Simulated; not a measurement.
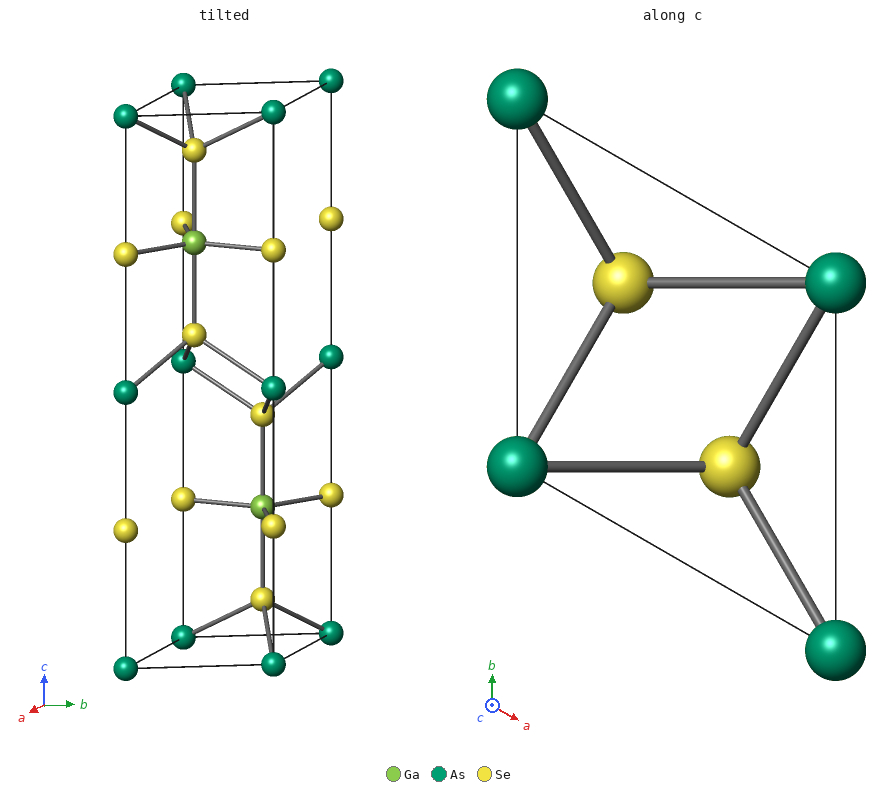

The figure gives a ball-and-stick picture of the atoms, viewed slightly off an axis and along the c axis. One conventional unit cell is outlined, and atoms on its boundary appear in each equivalent place. Cell: a = 4.23 Å, b = 4.23 Å, c = 16.10 Å, α = 90.00°, β = 90.00°, γ = 120.00°.

Source of the structure: a structure type filled with these elements by a generator (whether the compound takes this form wasn't checked). Earlier steps of the study, as a rule a relaxation of our own, may have changed the cell and positions, so they can lie some per cent off the listed ones. A calculation with the program used it as input.

Question: Characterise what is shown.

Answer: The structure is one of GaAsSe$_{3}$. Symmetry: P6_3/mmc (No. 194), primitive hexagonal lattice. The cell holds 10 atoms (2 Ga, 2 As, 6 Se), Z = 2. Ga is coordinated by five Se in a distorted trigonal bipyramidal arrangement at about 2.4 to 2.7 Å. Each As atom has six Se in a distorted octahedral arrangement at about 2.8 Å around it. Se takes two kinds of site: 4f with three As and one Ga in a distorted tetrahedral arrangement (about 2.8 Å to As, 2.7 Å to Ga); 2b with three Ga in a trigonal planar arrangement at about 2.4 Å. The bonds build a three-dimensional framework.

Computational set-up: DFT PBE, scalar-relativistic, plane waves, PAW, 420 eV cutoff, the zone sampled with 12×12×4 points, Gaussian smearing of 0.1 eV, no spin polarisation.

Question: Metal or not?

Answer: A metal: bands cross the Fermi level.

Question: How are the electrons shared out in a Bader analysis?

Answer: Ga +1.00 e; As +0.62 e; Se -0.68 to -0.47 e.

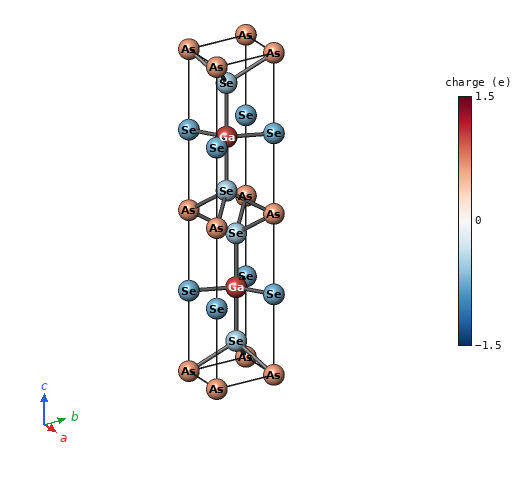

The atoms coloured by those charges. The run's cell of 10 atoms is drawn.

Question: Are forces and stress small enough to call this relaxed?

Answer: Yes. All forces vanish to within 0.01 eV/Å. The pressure is 0.0 GPa, close to zero.

The PBE single point behind this (10 atoms in its input) took 11 min on one thread of Arm Neoverse N1, with a peak memory of 2 GiB. The command was `dft run input.yaml --threads 1 --pin off --max-ram 2560MiB --backend cpu --events-out ev --progress --plain --runs-dir out`. The host was shared, so the time is rough. The program was a development build.
